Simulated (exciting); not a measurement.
# The N K absorption edge of WN₂ from the Bethe–Salpeter equation

WN₂ (space group P6̄m2, No. 187); a = 2.916 Å and c = 3.901 Å. The N K edge comes from the Bethe–Salpeter equation on LDA bands in exciting, an all-electron program, with 18 empty bands on 5 × 5 × 4 k-points and a Lorentzian half width of 0.45 eV. The legend names which part of the interaction between the excited electron and the core hole is kept.

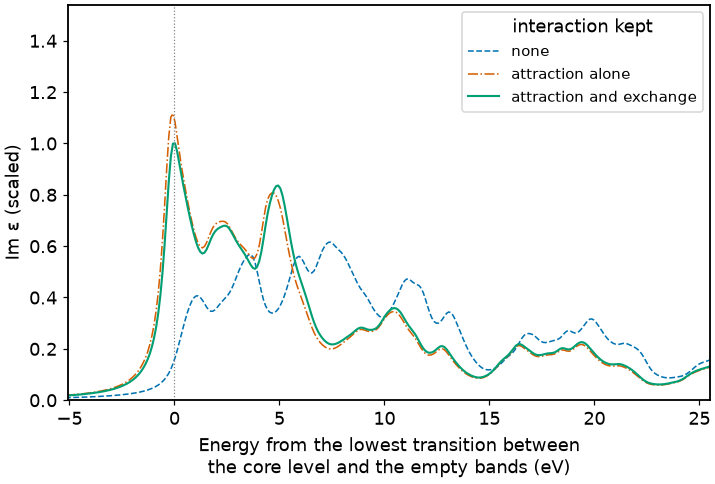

In the range drawn the curve without any interaction is highest at 7.4 eV, the one with the full interaction at 0.0 eV. Of the absorption drawn, the part below 3 eV rises from 15 to 34 %: the attraction between the electron and the hole moves weight down. The first bright line lies 0.2 eV below the plot's zero, too little on such a mesh to tell whether the core hole binds the electron. On 100 k-points such energies aren't converged. The exchange part pushes the other way: without it the part below 3 eV would be 37 %. With 100 k-points the small features at higher energy aren't all real. The computed onset is no measured edge energy, so only energy differences are shown. The structure is taken as given: this run doesn't tell whether it is the form that the compound takes at room conditions.

Measured cost of this study's runs, whether or not they are used above (exciting, LDA, LAPW, WN2, 3 atoms), on shared hosts:

| run | k-mesh | empty bands | hardware | runs | wall time |
| --- | --- | --- | --- | --- | --- |
| SCF | 6×6×4 | – | 2 MPI ranks of Arm Neoverse V1 | 2 | 88 s to 1.7 min each |
| core-level BSE | 5×5×4 | 18 | 2 MPI ranks of Arm Neoverse V1 | 1 | 20 min |
| independent-particle core spectrum, from stored matrix elements | 5×5×4 | 18 | 2 threads of Arm Neoverse V1 | 1 | 3 s |
| core-level BSE without exchange, from stored matrix elements | 5×5×4 | 18 | 2 threads of Arm Neoverse V1 | 1 | 50 s |

Each time is that of one step. Some steps read the files of earlier runs, which need not all be listed here.
